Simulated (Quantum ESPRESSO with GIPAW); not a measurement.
# ScF3: NMR parameters from first principles

Wanted: NMR shieldings for each site of ScF3.

**The experiment.** The 19F shift is -36 ppm against CFCl3, in “NMR parameters in alkali, alkaline earth and rare earth fluorides from first principle calculations” (2011; arXiv:1105.1645).

Method: DFT, PBEsol, plane-wave PAW (pslibrary 1.0.0 recipes), scalar-relativistic, GIPAW; a patched development version of the program, in Quantum ESPRESSO with GIPAW 8.0dev (patched build).

This is a report of a sequence of runs, with most program output left out.

### 1. Starting point

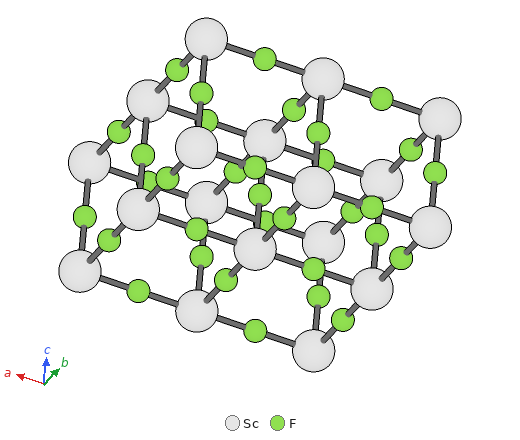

Start, viewed from a free direction; scandium white, fluorine green. 2×2×1 cells are drawn. Some periodic images of atoms are drawn too.

The cell is an entry of the Crystallography Open Database.

A relaxation of the atoms beforehand (Quantum ESPRESSO with GIPAW) moved none by more than 0.003 Å.

### 2. Ground state

The shielding is a linear response of the occupied states, which this run provides. It is converged far beyond what an energy needs, since the response uses the wavefunctions themselves. No empty states are asked for: the response is solved without them. The mesh has a spacing of 0.40 Å⁻¹ at most. The PAW files were made with ld1.x from the pslibrary 1.0.0 recipes, with GIPAW reconstruction switched on (the recipe of F slightly mended, as the packaged one fails to give a sound file).

The input, scf.in:

```
&control
  calculation = 'scf'
  prefix = 'x'
  outdir = './tmp/'
  pseudo_dir = './'
/
&system
  ibrav = 0
  nat = 4
  ntyp = 2
  ecutwfc = 60
  ecutrho = 410
  nbnd = 16
/
&electrons
  conv_thr = 1.0d-10
  mixing_beta = 0.7
  electron_maxstep = 100
/
ATOMIC_SPECIES
  Sc 44.956 Sc.pbesol-spn-kjpaw_psl.1.0.0-gipaw.UPF
  F 18.998 F.pbesol-n-kjpaw_psl.1.0.0-gipaw.UPF
CELL_PARAMETERS angstrom
  4.01245000 0.00000000 0.00000000
  0.00000000 4.01245000 0.00000000
  0.00000000 0.00000000 4.01245000
ATOMIC_POSITIONS crystal
  Sc 0.00000000 0.00000000 0.00000000
  F 0.00000000 0.00000000 0.50000000
  F 0.00000000 0.50000000 0.00000000
  F 0.50000000 0.00000000 0.00000000
K_POINTS automatic
  4 4 4 1 1 1
```

The run is started by

```console
> mpirun -np 4 pw.x -nk 4 -in scf.in > scf.out
```

Run time: 12 s. Hardware: 4 MPI ranks of Arm Neoverse V1, shared host; peak memory 0.57 GiB; 48 s of CPU time.

It converged in 19 cycles to an estimated accuracy of 3e-11 Ry, on 4 irreducible k-points.

### 3. Shieldings

The job finds the current that a weak uniform field induces (applied as a long wave, q_gipaw) and the field that this current makes at each nucleus. On atoms with p or d valence electrons much of the paramagnetic part arises close to the nucleus, where the PAW partial waves rebuild the true states. pawproj makes the reconstruction use the PAW data sets' own projectors.

The input, nmr.in:

```
&inputgipaw
  job = 'nmr'
  prefix = 'x'
  tmp_dir = './tmp/'
  restart_mode = 'from_scratch'
  verbosity = 'low'
  q_gipaw = 0.01
  spline_ps = .true.
  conv_threshold = 1.0d-11
  use_nmr_macroscopic_shape = .false.
  pawproj(1) = .true.
  pawproj(2) = .true.
/
```

The run is started by

```console
> mpirun -np 4 gipaw.x -in nmr.in > nmr.out
```

Run time: 31 s. Hardware: 4 MPI ranks; peak memory 0.36 GiB; 2 min of CPU time.

The f-sum rule is met to 0.010 of 30.0 (0.03 %). Converged shieldings require that this miss be small, but a small miss does not prove them.

From the symmetric part of each tensor, with principal values σ11 ≤ σ22 ≤ σ33: σ_iso is their mean, the span is σ33 − σ11 and the skew 3(σ_iso − σ22)/span. (gipaw.x prints an anisotropy in another convention.)

```
site  atom no.  atoms in cell  σ_iso (ppm)  span (ppm)  skew
  Sc         1              1          837           0     -
   F         2              3         84.2       457.3  1.00
```

The macroscopic shape term is switched off. For a spherical sample the valence susceptibility of this run would add about 5 ppm to every site, a rough estimate, since the susceptibility converges slowly and lacks part of the PAW terms. Differences within the crystal don't depend on it, but shieldings of different compounds can't be compared to better than a few ppm without it.

Sc sits on cubic site symmetry, where the tensor must be isotropic. An axis of order three or more runs through F, so two principal values coincide and the skew is ±1. In this run the largest span is that of F (site symmetry 4/mmm), with principal values -68.3, -68.3 and 389.0 ppm.

### 4. From shieldings to shifts

Covalently bonded atoms count as neighbours within 1.18 times the sum of their radii. Otherwise a cation's neighbours lie within 1.2 times its shortest bond (1.3 for large cations, each anion's radius taken off where they differ), and an anion's are the cations that count it.

```
site  atom no.  atoms in cell  surroundings  bonds (Å)  σ_iso (ppm)
  Sc         1              1          ScF6      2.006          837
   F         2              3  bound to Sc2      2.006         84.2
```

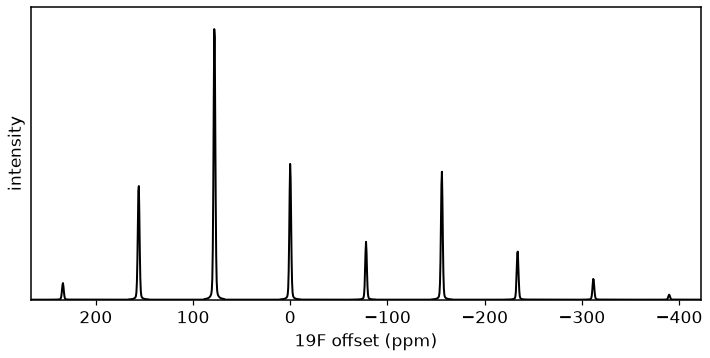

Simulated spectrum: 19F MAS at 62.5 kHz, 20 T (801.6 MHz), lines broadened by 2 ppm; the axis counts ppm from the isotropic position of F, as −Δσ; rigid lattice, with dipolar and J couplings left out. Lines over 1.5 % of the strongest (ppm: area): 233.9: 0.06, 155.9: 0.42, 78.0: 1.00, 0.0: 0.48, -78.0: 0.20, -155.9: 0.46, -233.9: 0.18, -311.9: 0.08, -389.9: 0.02. Spinning sidebands lie 78.0 ppm apart.

### 5. Other settings and structures

Each row names what was changed: another mesh tests the sampling of the zone; another functional shows how far the paramagnetic term hangs on the exchange-correlation form; another cutoff tests the basis.

Changes of σ_iso (ppm) against the run above (PBEsol, cutoffs 60 and 410 Ry, mesh 4×4×4, 2.8 min). Times are CPU times of pw.x and gipaw.x together, on 4 MPI ranks of Arm Neoverse V1, shared host; on a shared host they are rough. A run is marked as doubtful where the f-sum miss passes 0.015 electrons, or that much for each three atoms in larger cells (with Tl, Pb, Hg, Bi or Sn a third of that, or a mesh spacing over 0.26 Å⁻¹), or where the susceptibility is unphysically large.

```
                           run  CPU time  f-sum miss     Sc      F
                    mesh 5×5×5   6.2 min      0.0070   +2.1   +0.8
                           LDA   2.9 min       0.011  -20.8  -13.1
cutoffs 40 and 410 Ry (marked)      94 s       0.084   -0.3   +0.1
           mesh 3×3×3 (marked)     3 min        0.11  -11.5   -5.4
                      Wu-Cohen   3.6 min       0.011   -2.6   -0.8
```

The largest move is -20.8 ppm, on Sc, from LDA.

### 6. A bad input

For contrast, the same job on a spoilt input.

scf.in, as its differences from that of step 2:

```diff
@@ -10,4 +10,4 @@
   ntyp = 2
-  ecutwfc = 60
-  ecutrho = 410
+  ecutwfc = 35
+  ecutrho = 70
   nbnd = 16
```

The run is started by

```console
> mpirun -np 4 pw.x -nk 4 -in scf.in > scf.out
```

This SCF reached its threshold; then the response:

nmr.in is that of step 3.

The run is started by

```console
> mpirun -np 4 gipaw.x -in nmr.in > nmr.out
```

Elapsed: 11 s, on 4 MPI ranks; peak memory 0.23 GiB.

The run ends without an error, but the fault (a lowered wave cutoff with a density cutoff of only 2 times it) moves σ_iso of F by +16.0 ppm (both without the shape term); the f-sum rule is missed by 0.20 electrons. Its numbers are not to be used. The smooth density needs four times the wave cutoff, and augmentation charges more.

### 7. Against experiment

Without a fitted line the measured shift still tests the calculation: for an exact theory σ + δ is one number for all compounds of a nucleus, up to the shape term, which is left out of σ and differs by some ppm between compounds.

```
nucleus, site  σ_iso (ppm)  measured δ (ppm)  σ + δ (ppm)  σ + δ of other compounds, same level
       19F, F         84.2               -36         48.2                             CaF2 95.3
```

### 8. What came out

```yaml
19f_shielding_without_shape_term: 84.2 ppm
45sc_shielding_without_shape_term: 837 ppm
```

**Reading.** 19F has one site (bound to Sc2), with isotropic shielding 84.2 ppm (shape term left out). A shift needs a reference, δ = σ_ref − σ, fixed on measured compounds; for 19F of this kind at this level too few were at hand, or they scattered too widely about a line, so none is given. For 19F, σ + δ is 48.2 ppm here and 95.3 ppm in CaF2: with that reference and slope one the shift would be off by +47.1 ppm. Going to mesh 5×5×5 changes no isotropic shielding by more than 2.2 ppm, a first measure of the error left in that respect. A higher cutoff was not carried through on these files. The largest change with the functional is 20.8 ppm in absolute shielding; part of that drops out once each functional has its own reference line. Semilocal functionals place the empty 3d states of Sc too low, which is known to deshield neighbouring F too much. This build of gipaw.x prints that it is not audited and that its numbers are no references by themselves. It also reports spline_ps as false although the input sets it; why was not traced.

[Logs are printed without paths, hosts, clocks, repeated set-up lines and the standing remarks that a program may print on its own settings, such as how far it seeks lower states.]

[Hosts, paths, dates, database ids (printed as entryN), source tags and the programs' standing remarks are cut or masked in the printed files.]

[Where no reference line passes its bar on scatter, no shift is given, so a measured shift of this compound may stand uncompared.]
